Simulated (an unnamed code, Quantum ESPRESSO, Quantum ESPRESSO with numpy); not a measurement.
# LiF: band edges in two programs, part 3 of 4

Aim: do two plane-wave programs agree on the gap, masses and deformation potentials of LiF?

Quantum ESPRESSO 7.5 and the unnamed code; DFT LDA, scalar-relativistic, plane waves, PseudoDojo stringent norm-conserving pseudopotentials (the session's first sound run).

So far, gap on the ground-state mesh (eV): step 2 (ground state, Quantum ESPRESSO) 7.87. Also hole density-of-states mass at 300 K (m_e): step 5 (transport from the interpolated bands, Quantum ESPRESSO) 3.79.

**6. Deformation potentials, Quantum ESPRESSO**

Levels of different cells share no zero. Differences between bands need none; single edges are taken against the potential at the nuclei and a deep semicore band.

This step gave:

```yaml
modulus_for_uniform_scaling_voigt: 65.7 GPa
conduction_volume_potential: -3.328 eV, from the deepest semicore band
valence_volume_potential: 2.274 eV, from the deepest semicore band
longitudinal_constants: 95.4, 95.4, 66.4 GPa, along x, y and z of the run's Cartesian frame, ions relaxed
effective_acoustic_potentials: 3.46, 2.69 eV, electrons and holes, as the scattering model takes them: the volume part, with a shear part where a uniaxial potential or b and d were obtained; below cubic symmetry the r.m.s. over the strain directions that were run, each counted once
bulk_modulus: 62.6 GPa
volume_deformation_potential_of_the_gap: -5.602 eV, dE_gap/dlnV
pressure_coefficient_of_the_gap: 71.1 meV/GPa
```

Central differences at +-0.01; hydro per unit volume strain; mean over a degenerate set; potential at the nuclei: smooth potential under a Gaussian of 0.2 Å, mean over atoms; neither reference gives absolute potentials. Deformation, by row:

```csv
strain,band,point,kx (Å⁻¹),ky (Å⁻¹),kz (Å⁻¹),"dE/d(strain), from the electrostatic potential at the nuclei (eV)",the same from the deepest semicore band (eV),lowest branch less the mean (eV),highest branch less the mean (eV)
hydro,conduction,Γ,0,0,0,-4.458,-3.328,-,-
hydro,valence,Γ,0,0,0,1.143,2.274,-,-
xx,conduction,Γ,0,0,0,-4.375,-3.119,-,-
xx,valence,Γ,0,0,0,2.457,3.713,-,-
zz,conduction,Γ,0,0,0,-4.653,-3.779,-,-
zz,valence,Γ,0,0,0,-1.723,-0.849,-,-
```

One per cent more volume, by uniform scaling, moves the gap of 7.87 eV by -56 meV.

**7. Zone-centre phonons and dielectric response, Quantum ESPRESSO**

The response to fields and displacements at Γ gives ε∞, the Born charges and the optical modes.

This step: DFT LDA, scalar-relativistic, plane waves, PseudoDojo stringent norm-conserving pseudopotentials (Quantum ESPRESSO 7.5).

File ph.in:

```
phonons
&INPUTPH
  prefix = 'x'
  outdir = './tmp'
  fildyn = 'g.dyn'
  tr2_ph = 1.0d-16
  epsil  = .true.
/
0.000000000 0.000000000 0.000000000
```

File scf.in:

```
&CONTROL
  calculation = 'scf'
  prefix      = 'x'
  outdir      = './tmp'
  pseudo_dir  = './pseudo'
  tprnfor     = .true.
  tstress     = .true.
/
&SYSTEM
  ibrav       = 0
  nat         = 4
  ntyp        = 2
  ecutwfc     = 96.0
  occupations = 'fixed'
  nbnd        = 12
/
&ELECTRONS
  conv_thr         = 1.0d-12
  mixing_beta      = 0.7
  electron_maxstep = 100
/
ATOMIC_SPECIES
 Li      6.9400  Li.upf
 F      18.9984  F.upf
CELL_PARAMETERS angstrom
     3.028926639    0.000000000    0.000000000
    -1.514463319    2.623127416    0.000000000
     0.000000000    0.000000000    4.648956486
ATOMIC_POSITIONS crystal
 Li     0.333333333   0.666666667   0.384222858
 Li     0.666666667   0.333333333   0.884222858
 F      0.333333333   0.666666667   0.990775142
 F      0.666666667   0.333333333   0.490775142
K_POINTS automatic
 9 9 4 0 0 0
```

The run is started by

```bash
$ OMP_NUM_THREADS=1 mpirun -n 4 ph.x -nk 4 -in ph.in > ph.out
```

The program printed:

```text
[banner, memory and clock lines left out]
Program PHONON v.7.5

     ./tmp/x.save/

     IMPORTANT: XC functional enforced from input :
     Exchange-correlation= PW
                           (   1   4   0   0   0   0   0)
     Any further DFT definition will be discarded
     Please, verify this is what you really want

     G-vector sticks info

     Reading collected, re-writing distributed wavefunctions in ./tmp/

     Number and degeneracy of irreps per q-point
       N         xq(1)         xq(2)         xq(3)   N irreps
       1   0.000000000   0.000000000   0.000000000       8
        1   1   1   1   2   2   2   2

     Calculation of q =    0.0000000   0.0000000   0.0000000

     phonons

     bravais-lattice index     =            0
     lattice parameter (alat)  =       5.7238  a.u.
     unit-cell volume          =     249.2644 (a.u.)^3
     number of atoms/cell      =            4
     number of atomic types    =            2
     kinetic-energy cut-off    =      96.0000  Ry
     charge density cut-off    =     384.0000  Ry
     convergence threshold     =      1.0E-16
     beta                      =       0.7000
     number of iterations used =            4
     Exchange-correlation= PW
                           (   1   4   0   0   0   0   0)

     celldm(1)=    5.72384  celldm(2)=    0.00000  celldm(3)=    0.00000
     celldm(4)=    0.00000  celldm(5)=    0.00000  celldm(6)=    0.00000

     crystal axes: (cart. coord. in units of alat)
               a(1) = (  1.0000  0.0000  0.0000 )
               a(2) = ( -0.5000  0.8660  0.0000 )
               a(3) = (  0.0000  0.0000  1.5349 )

     reciprocal axes: (cart. coord. in units 2 pi/alat)
               b(1) = (  1.0000  0.5774 -0.0000 )
               b(2) = (  0.0000  1.1547  0.0000 )
               b(3) = (  0.0000 -0.0000  0.6515 )

     Atoms inside the unit cell:

     Cartesian axes

     site n.  atom      mass           positions (alat units)
        1  Li      6.9400   tau(    1) = (   -0.00000    0.57735    0.58973  )
        2  Li      6.9400   tau(    2) = (    0.50000    0.28868    1.35715  )
        3  F      18.9984   tau(    3) = (   -0.00000    0.57735    1.52069  )
        4  F      18.9984   tau(    4) = (    0.50000    0.28868    0.75327  )

     Computing dynamical matrix for
                    q = (   0.0000000   0.0000000   0.0000000 )

     13 Sym.Ops. (with q -> -q+G )

     G cutoff =  318.6741  (  31657 G-vectors)     FFT grid: ( 36, 36, 60)
     number of k points=    36
                       cart. coord. in units 2pi/alat
        k(    1) = (   0.0000000   0.0000000   0.0000000), wk =   0.0061728
        k(    2) = (   0.0000000   0.0000000   0.1628821), wk =   0.0123457
        k(    3) = (   0.0000000   0.0000000  -0.3257641), wk =   0.0061728
        k(    4) = (   0.0000000   0.1283001   0.0000000), wk =   0.0370370
        k(    5) = (   0.0000000   0.1283001   0.1628821), wk =   0.0740741
        k(    6) = (   0.0000000   0.1283001  -0.3257641), wk =   0.0370370
        k(    7) = (   0.0000000   0.2566001   0.0000000), wk =   0.0370370
        k(    8) = (   0.0000000   0.2566001   0.1628821), wk =   0.0740741
        k(    9) = (   0.0000000   0.2566001  -0.3257641), wk =   0.0370370
        k(   10) = (   0.0000000   0.3849002   0.0000000), wk =   0.0370370
        k(   11) = (   0.0000000   0.3849002   0.1628821), wk =   0.0740741
        k(   12) = (   0.0000000   0.3849002  -0.3257641), wk =   0.0370370
        k(   13) = (   0.0000000   0.5132002   0.0000000), wk =   0.0370370
        k(   14) = (   0.0000000   0.5132002   0.1628821), wk =   0.0740741
        k(   15) = (   0.0000000   0.5132002  -0.3257641), wk =   0.0370370
        k(   16) = (   0.1111111   0.1924501   0.0000000), wk =   0.0370370
[...]
k(   29) = (   0.2222222   0.3849002   0.1628821), wk =   0.0740741
        k(   30) = (   0.2222222   0.3849002  -0.3257641), wk =   0.0370370
        k(   31) = (   0.2222222   0.5132002   0.0000000), wk =   0.0740741
        k(   32) = (   0.2222222   0.5132002   0.1628821), wk =   0.1481481
        k(   33) = (   0.2222222   0.5132002  -0.3257641), wk =   0.0740741
        k(   34) = (   0.3333333   0.5773503   0.0000000), wk =   0.0123457
        k(   35) = (   0.3333333   0.5773503   0.1628821), wk =   0.0246914
        k(   36) = (   0.3333333   0.5773503  -0.3257641), wk =   0.0123457

     PseudoPot. # 1 for Li read from file:
     ./pseudo/Li.upf
     Pseudo is Norm-conserving, Zval =  3.0
     Using radial grid of 1944 points,  4 beta functions with:
                l(1) =   0
                l(2) =   0
                l(3) =   1
                l(4) =   1

     PseudoPot. # 2 for F  read from file:
     ./pseudo/F.upf
     Pseudo is Norm-conserving + core correction, Zval =  7.0
     Using radial grid of  824 points,  5 beta functions with:
                l(1) =   0
                l(2) =   0
                l(3) =   1
                l(4) =   1
                l(5) =   2

     Mode symmetry, C_6v (6mm)  point group:

     Electric field:
     Dielectric constant
     Born effective charges as d Force / d E

     Atomic displacements:
     There are    8 irreducible representations

     Representation     1      1 modes -  To be done

     Representation     2      1 modes -  To be done

     Representation     3      1 modes -  To be done

     Representation     4      1 modes -  To be done

     Representation     5      2 modes -  To be done

     Representation     6      2 modes -  To be done

     Representation     7      2 modes -  To be done

     Representation     8      2 modes -  To be done

     Alpha used in Ewald sum =   2.8000

     Electric Fields Calculation

      thresh= 1.000E-02 alpha_mix =  0.700 |ddv_scf|^2 =  9.079E-09

      thresh= 9.528E-06 alpha_mix =  0.700 |ddv_scf|^2 =  1.471E-10

      thresh= 1.213E-06 alpha_mix =  0.700 |ddv_scf|^2 =  8.102E-12

      thresh= 2.846E-07 alpha_mix =  0.700 |ddv_scf|^2 =  1.461E-13

      thresh= 3.823E-08 alpha_mix =  0.700 |ddv_scf|^2 =  4.618E-14

      thresh= 2.149E-08 alpha_mix =  0.700 |ddv_scf|^2 =  1.396E-17

     End of electric fields calculation

          Dielectric constant in cartesian axis

          (       1.929847665      -0.000000000       0.000000000 )
          (      -0.000000000       1.929847665       0.000000000 )
          (       0.000000000       0.000000000       1.946397536 )

          Effective charges (d Force / dE) in cartesian axis without acoustic sum rule applied (asr)

           atom    1  Li    Mean Z*:        0.97656
      Ex  (        0.96919        0.00000        0.00000 )
      Ey  (        0.00000        0.96919       -0.00000 )
[...]
Ex  (       -0.96889        0.00000       -0.00000 )
      Ey  (        0.00000       -0.96889       -0.00000 )
      Ez  (        0.00000        0.00000       -0.99095 )

          Effective charges Sum: Mean:        0.00064
              0.00061        0.00000        0.00000
              0.00000        0.00061        0.00000
             -0.00000       -0.00000        0.00071

          Effective charges (d Force / dE) in cartesian axis with asr applied:
           atom    1  Li    Mean Z*:        0.97640
      E*x (        0.96904       -0.00000        0.00000 )
      E*y (       -0.00000        0.96904        0.00000 )
      E*z (       -0.00000       -0.00000        0.99113 )
           atom    2  Li    Mean Z*:        0.97640
      E*x (        0.96904       -0.00000        0.00000 )
      E*y (       -0.00000        0.96904        0.00000 )
      E*z (       -0.00000       -0.00000        0.99113 )
           atom    3  F     Mean Z*:       -0.97640
      E*x (       -0.96904        0.00000        0.00000 )
      E*y (        0.00000       -0.96904        0.00000 )
      E*z (       -0.00000        0.00000       -0.99113 )
           atom    4  F     Mean Z*:       -0.97640
      E*x (       -0.96904        0.00000       -0.00000 )
      E*y (        0.00000       -0.96904       -0.00000 )
      E*z (        0.00000        0.00000       -0.99113 )

     Representation #   1 mode #   1

     Self-consistent Calculation

      thresh= 1.000E-02 alpha_mix =  0.700 |ddv_scf|^2 =  4.522E-06

      thresh= 2.127E-04 alpha_mix =  0.700 |ddv_scf|^2 =  4.070E-09

      thresh= 6.380E-06 alpha_mix =  0.700 |ddv_scf|^2 =  2.702E-10

      thresh= 1.644E-06 alpha_mix =  0.700 |ddv_scf|^2 =  1.007E-11

      thresh= 3.173E-07 alpha_mix =  0.700 |ddv_scf|^2 =  1.560E-12

      thresh= 1.249E-07 alpha_mix =  0.700 |ddv_scf|^2 =  9.060E-16

      thresh= 3.010E-09 alpha_mix =  0.700 |ddv_scf|^2 =  4.779E-17

     End of self-consistent calculation

     Convergence has been achieved

     Representation #   2 mode #   2

     Self-consistent Calculation

      thresh= 1.000E-02 alpha_mix =  0.700 |ddv_scf|^2 =  4.769E-07

      thresh= 6.906E-05 alpha_mix =  0.700 |ddv_scf|^2 =  1.721E-08

      thresh= 1.312E-05 alpha_mix =  0.700 |ddv_scf|^2 =  1.280E-10

[...]
End of self-consistent calculation

     Convergence has been achieved

     Representation #   3 mode #   3

     Self-consistent Calculation

[...]
End of self-consistent calculation

     Convergence has been achieved

     Representation #   4 mode #   4

     Self-consistent Calculation

[...]
End of self-consistent calculation

     Convergence has been achieved

     Representation #   5 modes #   5   6

     Self-consistent Calculation

[...]
End of self-consistent calculation

     Convergence has been achieved

     Representation #   6 modes #   7   8

     Self-consistent Calculation

[...]
End of self-consistent calculation

     Convergence has been achieved

     Representation #   7 modes #   9  10

     Self-consistent Calculation

[...]
thresh= 5.805E-08 alpha_mix =  0.700 |ddv_scf|^2 =  1.787E-15

      thresh= 4.228E-09 alpha_mix =  0.700 |ddv_scf|^2 =  2.609E-18

     End of self-consistent calculation

     Convergence has been achieved

     Representation #   8 modes #  11  12

     Self-consistent Calculation

      thresh= 1.000E-02 alpha_mix =  0.700 |ddv_scf|^2 =  1.394E-06

      thresh= 1.181E-04 alpha_mix =  0.700 |ddv_scf|^2 =  1.428E-09

      thresh= 3.778E-06 alpha_mix =  0.700 |ddv_scf|^2 =  5.701E-11

      thresh= 7.551E-07 alpha_mix =  0.700 |ddv_scf|^2 =  8.715E-13

      thresh= 9.335E-08 alpha_mix =  0.700 |ddv_scf|^2 =  2.564E-15

      thresh= 5.064E-09 alpha_mix =  0.700 |ddv_scf|^2 =  6.971E-18

     End of self-consistent calculation

     Convergence has been achieved

     Number of q in the star =    1
     List of q in the star:
          1   0.000000000   0.000000000   0.000000000

          Dielectric constant in cartesian axis

          (       1.929847665      -0.000000000       0.000000000 )
          (      -0.000000000       1.929847665       0.000000000 )
          (       0.000000000       0.000000000       1.946397536 )

          Effective charges (d Force / dE) in cartesian axis without acoustic sum rule applied (asr)

           atom    1  Li    Mean Z*:        0.97656
      Ex  (        0.96919        0.00000        0.00000 )
      Ey  (        0.00000        0.96919       -0.00000 )
      Ez  (        0.00000       -0.00000        0.99131 )
           atom    2  Li    Mean Z*:        0.97656
      Ex  (        0.96919        0.00000        0.00000 )
      Ey  (        0.00000        0.96919       -0.00000 )
      Ez  (        0.00000       -0.00000        0.99131 )
           atom    3  F     Mean Z*:       -0.97624
      Ex  (       -0.96889        0.00000        0.00000 )
      Ey  (        0.00000       -0.96889        0.00000 )
      Ez  (       -0.00000        0.00000       -0.99095 )
           atom    4  F     Mean Z*:       -0.97624
      Ex  (       -0.96889        0.00000       -0.00000 )
      Ey  (        0.00000       -0.96889       -0.00000 )
      Ez  (        0.00000        0.00000       -0.99095 )

          Effective charges Sum: Mean:        0.00064
              0.00061        0.00000        0.00000
              0.00000        0.00061        0.00000
             -0.00000       -0.00000        0.00071

          Effective charges (d Force / dE) in cartesian axis with asr applied:
           atom    1  Li    Mean Z*:        0.97640
      E*x (        0.96904       -0.00000        0.00000 )
      E*y (       -0.00000        0.96904        0.00000 )
      E*z (       -0.00000       -0.00000        0.99113 )
           atom    2  Li    Mean Z*:        0.97640
      E*x (        0.96904       -0.00000        0.00000 )
      E*y (       -0.00000        0.96904        0.00000 )
      E*z (       -0.00000       -0.00000        0.99113 )
           atom    3  F     Mean Z*:       -0.97640
      E*x (       -0.96904        0.00000        0.00000 )
      E*y (        0.00000       -0.96904        0.00000 )
      E*z (       -0.00000        0.00000       -0.99113 )
           atom    4  F     Mean Z*:       -0.97640
      E*x (       -0.96904        0.00000       -0.00000 )
      E*y (        0.00000       -0.96904       -0.00000 )
      E*z (        0.00000        0.00000       -0.99113 )

     Diagonalizing the dynamical matrix

     q = (    0.000000000   0.000000000   0.000000000 )

 **************************************************************************
     freq (    1) =       0.190823 [THz] =       6.365165 [cm-1]
     freq (    2) =       0.190823 [THz] =       6.365165 [cm-1]
     freq (    3) =       0.266598 [THz] =       8.892763 [cm-1]
     freq (    4) =       4.587247 [THz] =     153.014096 [cm-1]
     freq (    5) =       4.587247 [THz] =     153.014096 [cm-1]
     freq (    6) =      10.836709 [THz] =     361.473689 [cm-1]
     freq (    7) =      12.943111 [THz] =     431.735719 [cm-1]
     freq (    8) =      14.967313 [THz] =     499.255825 [cm-1]
     freq (    9) =      14.967313 [THz] =     499.255825 [cm-1]
     freq (   10) =      14.969820 [THz] =     499.339447 [cm-1]
     freq (   11) =      14.969820 [THz] =     499.339447 [cm-1]
     freq (   12) =      16.658795 [THz] =     555.677601 [cm-1]
 **************************************************************************

     Mode symmetry, C_6v (6mm)  point group:

     freq (   1-   2) =          6.4  [cm-1]   --> E_1             I+R
     freq (   3-   3) =          8.9  [cm-1]   --> A_1             I+R
     freq (   4-   5) =        153.0  [cm-1]   --> E_2             R
     freq (   6-   6) =        361.5  [cm-1]   --> B_1
     freq (   7-   7) =        431.7  [cm-1]   --> A_1             I+R
     freq (   8-   9) =        499.3  [cm-1]   --> E_2             R
     freq (  10-  11) =        499.3  [cm-1]   --> E_1             I+R
     freq (  12-  12) =        555.7  [cm-1]   --> B_1
```

ε∞:

```
1.93 0.00 0.00
0.00 1.93 0.00
0.00 0.00 1.95
```

Born charge (rows field, columns displacement), before the sum rule (e), principal values of the symmetric part by kind of site:

```csv
atom,atoms with these values,low,middle,high,mean
Li1,2,0.9692,0.9692,0.9913,0.9766
F3,2,-0.9910,-0.9689,-0.9689,-0.9763
```

In full for F3:

```
-0.9689  0.0000  0.0000
 0.0000 -0.9689  0.0000
 0.0000  0.0000 -0.9910
```

Normalised displacements of the dynamical-matrix file; no sum rule. Modes at Γ, with each element's share of the kinetic energy:

```csv
mode,frequency (cm⁻¹),symmetry,Li %,F %
1,6.4,E_1 I+R,27,73
2,6.4,E_1 I+R,27,73
3,8.9,A_1 I+R,27,73
4,153.0,E_2 R,24,76
5,153.0,E_2 R,24,76
6,361.5,B_1,0,100
7,431.7,A_1 I+R,73,27
8,499.3,E_2 R,76,24
9,499.3,E_2 R,76,24
10,499.3,E_1 I+R,73,27
11,499.3,E_1 I+R,73,27
12,555.7,B_1,100,0
```

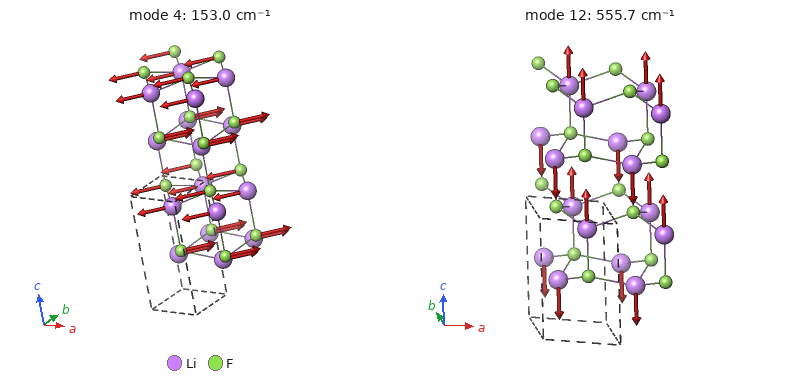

Displacement patterns of modes 4 and 12 at Γ; arrows are exaggerated. 2×2×2 cells are drawn.

(Part 3 of 4 ends here.)

[Launcher and loader lines and one remark on files are left out of these logs.]

[Logs are printed without paths, hosts, clocks, repeated set-up lines and the standing remarks that a program may print on its own settings, such as how far it seeks lower states.]

[Hosts, paths, dates, database ids (printed as entryN), source tags and the programs' standing remarks are cut or masked in the printed files.]
